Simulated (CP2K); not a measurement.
## RbBr: 6 runs along one coordinate

System: RbBr (Fm-3m, 2 atoms in the cell).
Method: Kohn-Sham DFT of a periodic cell, PBEsol, GTH-PBE with UZH-TZVP basis, no spin polarisation (CP2K 2026.2).

The 6 runs differ only in the geometry, by an even scaling of the cell at fixed fractional positions. The structure derives from an entry of the Crystallography Open Database.

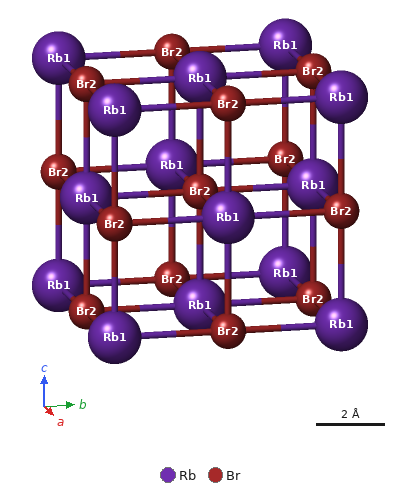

Figure 1. The structure of run 4 (ball-and-stick view of the cell 4 times as large as that of the calculation, set on its symmetry axes, seen slightly off an axis; atoms are numbered from 1 in the order of the input).

### Input of run 4
```
&GLOBAL
  PROJECT rbbr_eos
  RUN_TYPE ENERGY_FORCE
  PRINT_LEVEL LOW
&END GLOBAL
&FORCE_EVAL
  METHOD QS
  STRESS_TENSOR ANALYTICAL
  &DFT
    BASIS_SET_FILE_NAME BASIS_MOLOPT_UZH
    POTENTIAL_FILE_NAME POTENTIAL_UZH
    WFN_RESTART_FILE_NAME previous-RESTART.kp
    &MGRID
      CUTOFF 450
      REL_CUTOFF 60
      NGRIDS 4
    &END MGRID
    &QS
      METHOD GPW
      EPS_DEFAULT 1.0E-10
    &END QS
    &KPOINTS
      SCHEME MONKHORST-PACK 7 7 7
      GAMMA_CENTERED T
      SYMMETRY T
      SYMMETRY_BACKEND SPGLIB
    &END KPOINTS
    &SCF
      SCF_GUESS RESTART
      EPS_SCF 1.0E-6
      MAX_SCF 100
      ADDED_MOS 10
      CHOLESKY OFF
      EPS_EIGVAL 1.0E-7
      &DIAGONALIZATION ON
        ALGORITHM STANDARD
      &END DIAGONALIZATION
      &MIXING ON
        METHOD BROYDEN_MIXING
        ALPHA 0.4
        BETA 1.5
        NBUFFER 8
      &END MIXING
      &SMEAR ON
        METHOD FERMI_DIRAC
        ELECTRONIC_TEMPERATURE [K] 580.226
      &END SMEAR
    &END SCF
    &XC
      &XC_FUNCTIONAL
        &GGA_X_PBE_SOL
        &END GGA_X_PBE_SOL
        &GGA_C_PBE_SOL
        &END GGA_C_PBE_SOL
      &END XC_FUNCTIONAL
    &END XC
    &PRINT
      &KPOINTS ON
      &END KPOINTS
      &MULLIKEN ON
      &END MULLIKEN
      &MO ON
        ENERGIES T
        OCCUPATION_NUMBERS T
        &EACH
          QS_SCF 0
        &END EACH
        ADD_LAST NUMERIC
      &END MO
    &END PRINT
  &END DFT
  &SUBSYS
    &CELL
      A 4.8786069056 0.0000000000 0.0000000000
      B 2.4393034528 4.2249975153 0.0000000000
      C 2.4393034528 1.4083325051 3.9833658581
      PERIODIC XYZ
    &END CELL
    &COORD
      SCALED
      Rb  0.0000000000 0.0000000000 0.0000000000
      Br  0.5000000000 0.5000000000 0.5000000000
    &END COORD
    &KIND Rb
      BASIS_SET TZVP-MOLOPT-PBE-GTH-q9
      POTENTIAL GTH-PBE-q9
    &END KIND
    &KIND Br
      BASIS_SET TZVP-MOLOPT-PBE-GTH-q7
      POTENTIAL GTH-PBE-q7
    &END KIND
    &PRINT
      &ATOMIC_COORDINATES ON
      &END ATOMIC_COORDINATES
      &CELL ON
      &END CELL
      &SYMMETRY ON
      &END SYMMETRY
    &END PRINT
  &END SUBSYS
  &PRINT
    &FORCES ON
    &END FORCES
    &STRESS_TENSOR ON
    &END STRESS_TENSOR
  &END PRINT
&END FORCE_EVAL
```

Command:
```bash
OMP_NUM_THREADS=1 cp2k.psmp -i rbbr_eos.inp -o rbbr_eos.out
```

Lattice vectors (Å) and fractional positions of run 4:
```
   4.878607    0.000000    0.000000
   2.439303    4.224998    0.000000
   2.439303    1.408333    3.983366
Rb  0.000000  0.000000  0.000000
Br  0.500000  0.500000  0.500000
```

Run 3 differs from it as follows:
```diff
-      A 4.8786069056 0.0000000000 0.0000000000
-      B 2.4393034528 4.2249975153 0.0000000000
-      C 2.4393034528 1.4083325051 3.9833658581
+      A 4.8139819863 0.0000000000 0.0000000000
+      B 2.4069909931 4.1690306935 0.0000000000
+      C 2.4069909931 1.3896768978 3.9305998324
```

### Results, with one run withheld

```csv
run,volume per atom (Å³),"free energy per atom, from the lowest run given (meV)",pressure (GPa),gap on the mesh (eV)
1,37.833,11.52,1.30,4.27
2,38.638,6.00,0.90,4.21
3,39.443,?,?,?
4,41.053,0.00,−0.05,4.08
5,41.858,0.88,−0.30,4.03
6,42.663,2.93,−0.52,3.99
```

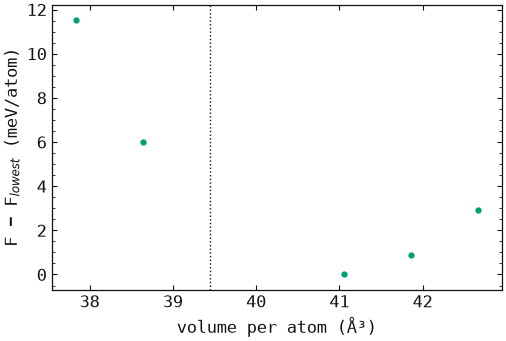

Figure 2. Free energy per atom of the runs given; the dotted line marks run 3.

Estimate the energy of run 3 from the others.

A cubic polynomial in V^(−2/3) (the Birch–Murnaghan form), fitted to the 5 runs given, misses them by under 0.01 meV per atom. With x = V^(−2/3) − 0.08502 Å⁻², it reads F = 0.32335 + 878.43 x + 5.6169e+05 x² + 3.7196e+06 x³ (meV per atom). At run 3 it gives 2.38 meV per atom, and the run itself gives 2.38. The slope of the fit gives a pressure −dF/dV of 0.55 GPa there, and the run prints 0.55 GPa. The fit has its minimum at 40.906 Å³ per atom, where V d²F/dV² gives 13.7 GPa: the bulk modulus at this level, since symmetry fixes the shape and the positions. The gap on the mesh goes, without turning, from 4.27 eV in run 1 to 3.99 eV in run 6; run 3 has 4.17 eV. These are gaps of this functional on this mesh, which can miss the band edges; they aren't the measured gap.

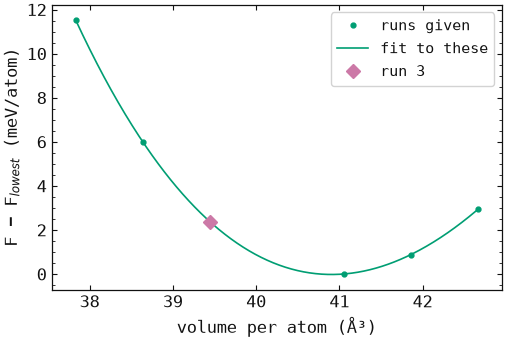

Figure 3. The fit and the withheld run.

### Some lines of the output (run 3)
```
[...]
 MO| Band gap:            0.259665 a.u.          7.065847 eV
 MO| Band gap:            0.252395 a.u.          6.868015 eV
 MO| Band gap:            0.234723 a.u.          6.387126 eV
 MO| Band gap:            0.215797 a.u.          5.872131 eV
 MO| Band gap:            0.226162 a.u.          6.154187 eV
 MO| Band gap:            0.257590 a.u.          7.009372 eV
 MO| Band gap:            0.268347 a.u.          7.302086 eV
 MO| Band gap:            0.241867 a.u.          6.581522 eV
 MO| Band gap:            0.240306 a.u.          6.539045 eV
 MO| Band gap:            0.240623 a.u.          6.547694 eV
 MO| Band gap:            0.267856 a.u.          7.288743 eV
 MO| Band gap:            0.268131 a.u.          7.296226 eV
 MO| Band gap:            0.267878 a.u.          7.289334 eV
 MO| Band gap:            0.221914 a.u.          6.038593 eV
```

Cost: 6 timed runs behind this (PBEsol single point; inputs of 2 atoms) took 88 s to 2.2 min of wall time each (median 96 s), on one thread of AMD EPYC 7571. The hosts were shared, so the times are rough.
